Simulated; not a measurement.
**Run report: ScCuO₂, field-gradient calculation**

- system: ScCuO₂ (P-1, 4 atoms in the cell)
- method: DFT, PBEsol, PAW with the program's default frozen-core files, scalar-relativistic, no spin polarisation

The structure derives from an entry of the Crystallography Open Database. It belongs to a series of runs on one base structure; here: equal xy, yz and zx shear strains of +1 %, PAW files. Figures and captions count atoms from 1; the log counts them from 0 in places.

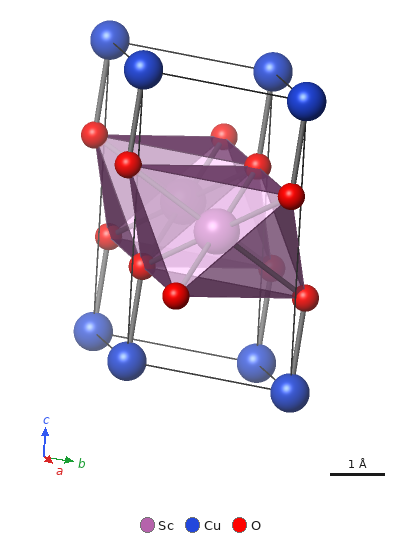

*The structure as given in the input (polyhedral view of the reduced cell, seen slightly off an axis; polyhedra are completed across the faces of the cell). An atom can appear more than once, as a periodic image.*

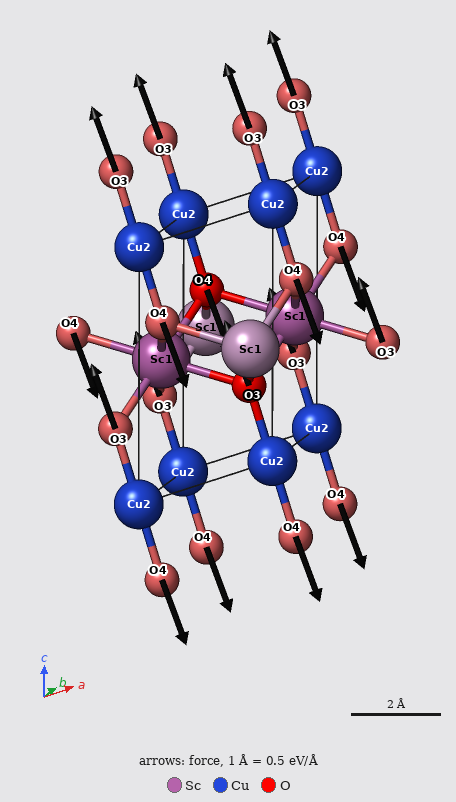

*Forces on the atoms as black arrows (ball-and-stick view of the reduced cell, seen slightly off an axis; neighbours outside the cell are drawn fainter; atoms are numbered from 1 in the order of the input).*

The largest act on O3, O4 (0.79 eV/Å). The geometry is not a stationary point of this energy.

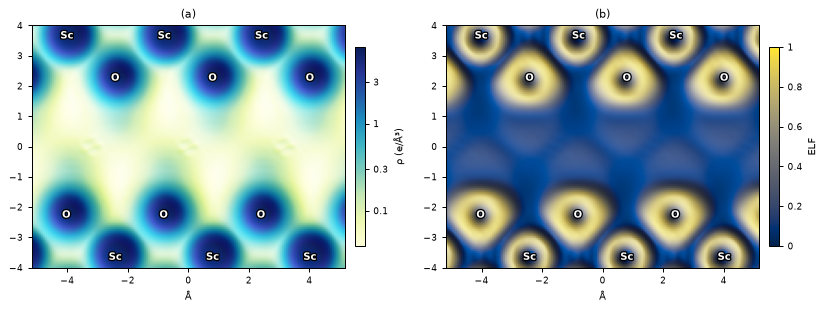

*(a) valence electron density; (b) electron localisation function on the (101̄) plane of the conventional cell.*

Atoms in the plane: Sc and O. Sc–O (2.13 Å): the density is about 0.48 e/Å³ at the midpoint; the ELF is about 0.15 at the midpoint. Away from the nuclei the density in this plane falls to 0.04 e/Å³ at its lowest. The strong features right at Sc lie inside the PAW spheres (semicore, d or f shells) and say nothing about bonding. The fields are those of the smooth PAW valence density.

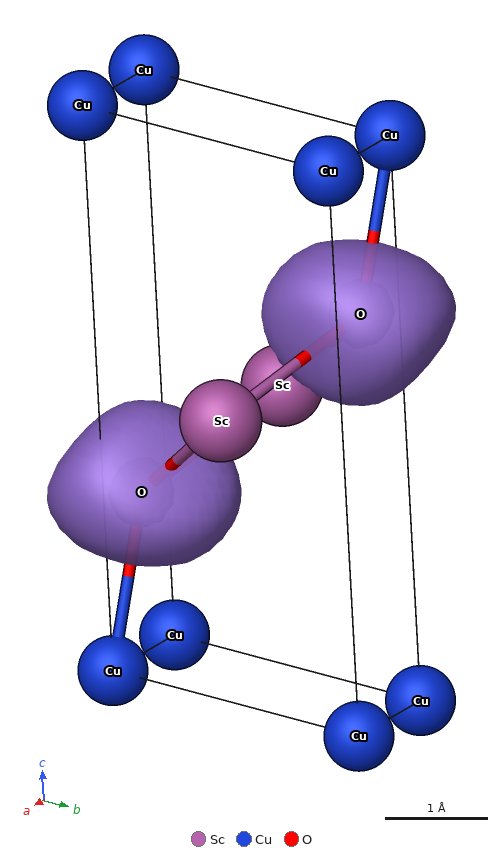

*Isosurface of the electron localisation function at 0.65 (purple), seen slightly off an axis. Core shells and regions of very low density are left out. Sticks mark near contacts. The outline is the cell set on symmetry axes.*

Profiles from the grid: Cu–O (1.80 Å): the ELF is about 0.25 at the midpoint. Sc–O (2.13 Å): the ELF is about 0.15 at the midpoint.

The input that produced these results follows, with the program's output.

## Input
```yaml
crystal:
  lattice:
    - [1.640871807, 0.9647547045, 5.7090099165]
    - [-1.574626164, 0.9486772147, 5.6929324266]
    - [0.0191993069, -1.8279869691, 5.6870476569]
  atoms:
    - { symbol: Sc, position: [0.5, 0.5, 0.5] }
    - { symbol: Cu, position: [0.0, 0.0, 0.0] }
    - { symbol: O, position: [0.1052, 0.1052, 0.1052] }
    - { symbol: O, position: [0.8948, 0.8948, 0.8948] }
kpoints:
  mp_grid: { grid: [12, 12, 12] }
scf:
  occupations: { method: fermi_dirac, width: 0.05 }
hamiltonian:
  xc: pbesol
  pseudopotentials: { kind: paw }
output:
  forces: true
  stress: true
  eigenvalues: true
  efg: { contact_densities: true }
  write_density: true
  write_potential: true
  elf: true
  volumetric_format: npy
```

Launched with:
```bash
dft run input.yaml --threads 1 --pin off --max-ram 4096MiB --backend cpu --events-out ev --progress --plain --runs-dir out
```

## The program's output
```
basis.fft_grid_basis auto: the FFT boxes are laid along the combinations [[1, -1, 0], [0, 1, 0], [0, -1, 1]] of the cell's own vectors, 3.216, 5.982 and 3.202 Å long. The dense box has 24×40×24 points. Along the cell's own vectors, as sized, it would have 45×40×40, 3.12 times as many. basis.fft_grid_basis: typed keeps the cell's own vectors: state it where this run's energies or levels are differenced outside the engine with another run's, or held beside a run that keeps those vectors. Those combinations have planes normal to reciprocal vector 3, as the cell's own vectors have. Each planar average written beside output.write_density, output.write_potential has a row for each plane of the box: 24. The volumetric files lie along those combinations, not along the cell's own vectors: a cube or XSF file states them, and fields.json those of NumPy files.
Engine: dft, aarch64-unknown-linux-gnu
Pseudopotentials: kind: paw
Pseudopotential: Sc, paw, valence charge 11, recommended cutoff 420 eV (normal), Sc.paw
Pseudopotential: Cu, paw, valence charge 19, recommended cutoff 420 eV (normal), Cu.paw
Pseudopotential: O, paw, valence charge 6, recommended cutoff 420 eV (normal), O.paw
Functional definition: PBEsol
  exchange = pbesol_x
  correlation = pbesol_c
Crystal: 4 atoms, lattice volume = 51.002 Å³
Basis set: ecut = 420 eV, 1009 PW (Γ), FFT grids on a1−a2, a2, −a2+a3, exchange–correlation on 48×80×48 points (8 copies of the dense FFT grid, shifted against one another)
Bands: 26, of which v1, the nominal top of the filled ones, is band 21 counted from 1 (20 counted from 0)
Symmetry: 2 space group operations
Space group: P-1 (ITA 2), of the structure as read, at distance tolerance 3.7e-5 Å
k-points: 868 of 1728
Non-local potential: Sc, projectors of the file, l = 0: 3, l = 1: 2, l = 2: 3, l = 3: 1
Non-local potential: Cu, projectors of the file, l = 0: 3, l = 1: 2, l = 2: 3, l = 3: 1
Non-local potential: O, projectors of the file, l = 0: 2, l = 1: 2, l = 2: 1
PAW form: soft (Blöchl's): semilocal exchange-correlation on the pseudo side does not see the compensation charge
PAW frozen core: Sc, regenerated for the run's functional, and the local potential with it (the file was generated under x = pbe(κ = 0.804, μ = 0.2195149727645171), c = pbe(β = 0.06672455060314922))
PAW frozen core: Cu, regenerated for the run's functional, and the local potential with it (the file was generated under x = pbe(κ = 0.804, μ = 0.2195149727645171), c = pbe(β = 0.06672455060314922))
PAW frozen core: O, regenerated for the run's functional, and the local potential with it (the file was generated under x = pbe(κ = 0.804, μ = 0.2195149727645171), c = pbe(β = 0.06672455060314922))
PAW one-centre angular grid: Sc, 590 points (default); XC on 64 Gauss nodes
PAW one-centre angular grid: Cu, 590 points (default); XC on 64 Gauss nodes
PAW one-centre angular grid: O, 110 points (default); XC on 64 Gauss nodes
Initial density: superposition of atomic densities (neutral atoms: chi_scale 0, normalization atom), corrected by the library's trained network
Initial wavefunctions: pseudopotential atomic-orbital guess
Functional: x = pbesol(κ = 0.804, μ = 0.12345679012345678), c = pbesol(β = 0.046)
SCF iter   1: F=—  HF=-9826.357980 eV  |F-HF|=—  |Δ(HF+E_count)|=         —  Δρ=1.72e-2  dr2=1.15e-1  ethr=1.77e-3  ⟨swp⟩=4.8  Hψ=80164  notcnv=0
preconditioner: auto → none  [insulator: Δε(μ)=1.899 eV  Ē_g=13.266 eV  σ=0.050 eV  W_gap=1.00  n_scr=16 (ndim 8)  ℏωp=29.4 eV  f_vac=0.015  D(μ)=0.00/eV (n_scr^D=0)  ε∞_Penn≈5.9]
SCF iter   2: F=—  HF=-9826.360890 eV  |F-HF|=—  |Δ(HF+E_count)|=   2.91e-3  Δρ=1.84e-2  dr2=1.34e-1  ethr=2.74e-4  ⟨swp⟩=2.0  Hψ=44415  notcnv=0  defer=726
SCF iter   3: F=—  HF=-9826.331680 eV  |F-HF|=—  |Δ(HF+E_count)|=   2.92e-2  Δρ=3.65e-3  dr2=4.58e-3  ethr=2.74e-4  ⟨swp⟩=2.1  Hψ=34724  notcnv=0  defer=726
SCF iter   4: F=—  HF=-9826.330965 eV  |F-HF|=—  |Δ(HF+E_count)|=   7.16e-4  Δρ=9.55e-4  dr2=3.03e-4  ethr=1.09e-5  ⟨swp⟩=2.0  Hψ=33667  notcnv=0  defer=726
SCF iter   5: F=—  HF=-9826.330949 eV  |F-HF|=—  |Δ(HF+E_count)|=   1.63e-5  Δρ=4.27e-4  dr2=3.80e-5  ethr=7.21e-7  ⟨swp⟩=2.1  Hψ=37129  notcnv=0  defer=726
SCF iter   6: F=—  HF=-9826.330901 eV  |F-HF|=—  |Δ(HF+E_count)|=   4.79e-5  Δρ=1.43e-4  dr2=3.24e-6  ethr=9.06e-8  ⟨swp⟩=2.7  Hψ=36005  notcnv=0  defer=726
SCF iter   7: F=-9826.330903 eV  HF=-9826.330903 eV  |F-HF|=3.09e-9  |Δ(HF+E_count)|=   2.14e-6  Δρ=1.26e-5  dr2=4.71e-8  ethr=2.38e-10  ⟨swp⟩=8.8  Hψ=152418  notcnv=0
SCF 1 converged in 7 iterations: F = -9826.330903 eV  dr2 = 4.71e-8
  greatest PAW one-centre occupation: 1.000 electrons in one spin orbital (limit 2), on the Cu atom at site 1 (counted from 0), in its partial waves of l = 0
SCF converged after 7 iterations
Free energy (F): -9826.330903 eV
Harris-Foulkes:  -9826.330903 eV  (|F-HF|=3.09e-9)
Internal energy: -9826.330903 eV  (E = F + TS)
E sigma→0 (E₀):  -9826.330903 eV
Fermi energy:    10.485398 eV
--- Per-component energies (eV) ---
  E_band       = -632.594077
  E_kinetic    = 911.737598
  E_local      = -6616.192147  (includes V_loc(G=0)·N_el)
  E_nonlocal   = 572.660551
  E_hartree    = 2785.211244
  E_xc         = -338.144517
  E_vxc        = -431.053620  (∫ρ·V_xc dr)
  E_paw        = -2864.940640  (= ΣΔE_a)
  E_vpaw       = -640.166230  (= ΣTr[D̂ρ^β])
  E_aug_tail   = 0.005193  (compensation charges beyond the density's cutoff)
  E_ewald      = -4277.073989
  E_core_change = 0.405803  (= ΣΔE_core)
  E_smearing   = -0.000000  (= −TS)
  E_closure    = 0.000000  (closes the sum)
  Σ components = -9826.330903   (vs F -9826.330903, Δ=0.00e0)
--- Forces (eV/Å), atoms counted from 1 ---
  atom   1  Sc     0.00000000     0.00000000     0.00000000
  atom   2  Cu     0.00000000     0.00000000     0.00000000
  atom   3  O      0.05202663     0.07135197     0.78440470
  atom   4  O     -0.05202663    -0.07135197    -0.78440470
  max |Σ_I F_I| component: 0.00e0 eV/Å
--- Stress (GPa, compression-positive) ---
       -3.249185      -0.605372      -0.517380
       -0.605372      -3.486115      -0.645527
       -0.517379      -0.645527      -1.835376
  P = ⅓ Tr σ = -2.8569 GPa (-28.569 kbar)
--- PAW observables at the nuclei: V_zz in 10²¹ V/m², potentials from the cell's mean, atoms counted from 1 ---
  atom   1  Sc V_zz =    +3.038256   η = 0.2336   by run symmetry: allowed
            electrostatic potential = -2369.075113 V   contact ρ = 48427.824740 e/Å³
  atom   2  Cu V_zz =    -6.254861   η = 0.0333   by run symmetry: allowed
            electrostatic potential = -3755.873598 V   contact ρ = 147253.513723 e/Å³
  atom   3  O  V_zz =    +4.166194   η = 0.0409   by run symmetry: allowed
            electrostatic potential = -623.228409 V   contact ρ = 2142.535419 e/Å³
  atom   4  O  V_zz =    +4.166194   η = 0.0409   by run symmetry: allowed
            electrostatic potential = -623.228409 V   contact ρ = 2142.535419 e/Å³
--- Band table (eV; the first three rows and the last of 868) ---
  k-point 0: bands = ["-101.5394", "-59.3049", "-58.9757", "-58.9708", "-39.2529", "-18.1312", "-17.7825", "-17.7806", "-9.2741", "-8.0206", "2.6147", "4.9073", "4.9601", "6.1311", "6.4853", "7.1563", "7.1987", "8.0769", "8.1002", "8.4774", "8.4908", "11.9137", "12.6101", "12.6900", "13.5286", "15.6025"]
  k-point 1: bands = ["-101.5394", "-59.3048", "-58.9758", "-58.9710", "-39.2487", "-18.1203", "-17.8264", "-17.7878", "-9.2080", "-8.0496", "2.6957", "4.7975", "4.9640", "6.2478", "6.3735", "7.0761", "7.1684", "8.0758", "8.1224", "8.4992", "8.5148", "12.0206", "12.6266", "12.7414", "13.5335", "15.2781"]
  k-point 2: bands = ["-101.5394", "-59.3048", "-58.9761", "-58.9717", "-39.2373", "-18.0914", "-17.9424", "-17.8074", "-9.0303", "-8.1275", "2.9208", "4.5533", "5.0639", "5.9398", "6.4188", "6.8416", "7.2738", "8.0636", "8.2007", "8.5636", "8.5881", "12.2813", "12.5632", "12.9857", "13.5352", "14.9791"]
  k-point 867: bands = ["-101.5394", "-59.3049", "-58.9757", "-58.9708", "-39.2529", "-18.1340", "-17.7826", "-17.7807", "-9.0632", "-8.2884", "3.9405", "4.3212", "5.1852", "5.2422", "6.3528", "6.3886", "6.5606", "8.0819", "8.1051", "9.1623", "9.1794", "12.5692", "12.6581", "13.0630", "13.5819", "15.0483"]
```

## File rho_z.tsv
```
# z_ang	rho[e/angstrom^3]
# format = dft-planar-average/11
# lattice	1.640871807	0.964754705	5.709009917
# lattice	-1.574626164	0.948677215	5.692932427
# lattice	0.019199307	-1.827986969	5.687047657
# sites	4
# site	21	0.042722475	0.042722475	8.544495000
# site	29	0.000000000	0.000000000	0.000000000
# site	8	0.008988809	0.008988809	1.797761748
# site	8	0.076456141	0.076456141	15.291228252
0.000000	1.991424e0
0.248902	1.837914e0
0.497804	1.475559e0
0.746705	1.089310e0
0.995607	7.884625e-1
1.244509	5.864891e-1
1.493411	4.667278e-1
1.742313	4.179787e-1
1.991214	4.268604e-1
2.240116	4.674432e-1
2.489018	5.114390e-1
2.737920	5.418186e-1
2.986822	5.523862e-1
3.235724	5.418186e-1
3.484625	5.114390e-1
3.733527	4.674432e-1
3.982429	4.268604e-1
4.231331	4.179787e-1
4.480233	4.667278e-1
4.729134	5.864891e-1
4.978036	7.884625e-1
5.226938	1.089310e0
5.475840	1.475559e0
5.724742	1.837914e0
```

## File v_z.tsv
```
# z_ang	v_es[eV]	v_tot[eV]
# format = dft-planar-average/11
# xc	pbesol
# density_cutoff_ev	1680
# datasets	Sc=:simpson_from_first_knot:soft:shift=-672976	Cu=:simpson_from_first_knot:soft:shift=-1116002	O=:simpson_from_first_knot:soft:shift=-234619
# lattice	1.640871807	0.964754705	5.709009917
# lattice	-1.574626164	0.948677215	5.692932427
# lattice	0.019199307	-1.827986969	5.687047657
# sites	4
# site	21	0.042722475	0.042722475	8.544495000
# site	29	0.000000000	0.000000000	0.000000000
# site	8	0.008988809	0.008988809	1.797761748
# site	8	0.076456141	0.076456141	15.291228252
0.000000	1.207265e0	-1.129823e1
0.248902	1.408816e0	-1.099738e1
0.497804	2.040423e0	-1.008461e1
0.746705	3.015435e0	-8.707614e0
0.995607	4.033030e0	-7.250064e0
1.244509	4.974702e0	-5.888449e0
1.493411	5.822533e0	-4.663375e0
1.742313	6.387884e0	-3.756272e0
1.991214	6.558949e0	-3.275418e0
2.240116	6.232099e0	-3.353982e0
2.489018	5.637730e0	-3.790266e0
2.737920	5.193850e0	-4.159470e0
2.986822	5.033530e0	-4.300086e0
3.235724	5.193850e0	-4.159470e0
3.484625	5.637730e0	-3.790266e0
3.733527	6.232099e0	-3.353982e0
3.982429	6.558949e0	-3.275418e0
4.231331	6.387884e0	-3.756272e0
4.480233	5.822533e0	-4.663375e0
4.729134	4.974702e0	-5.888449e0
4.978036	4.033030e0	-7.250064e0
5.226938	3.015435e0	-8.707614e0
5.475840	2.040423e0	-1.008461e1
5.724742	1.408816e0	-1.099738e1
```

## Summary

```tsv
quantity	value
outcome	converged
space group (tolerance 0.01 Å)	P-1 (2)
electrons treated	42
free energy	−9826.3309 eV
Fermi energy	10.485 eV
gap on the k-point mesh	2.02 eV
pressure	−2.86 GPa
field gradient V_zz (10²¹ V/m²)	Sc 3.04, Cu −6.25, O 4.17, O 4.17
largest force (length of the vector)	0.789 eV/Å
hardware	1 thread of Arm Neoverse V2, 24 GiB of memory available, shared host
wall time	64 s
peak memory	1 GiB
```
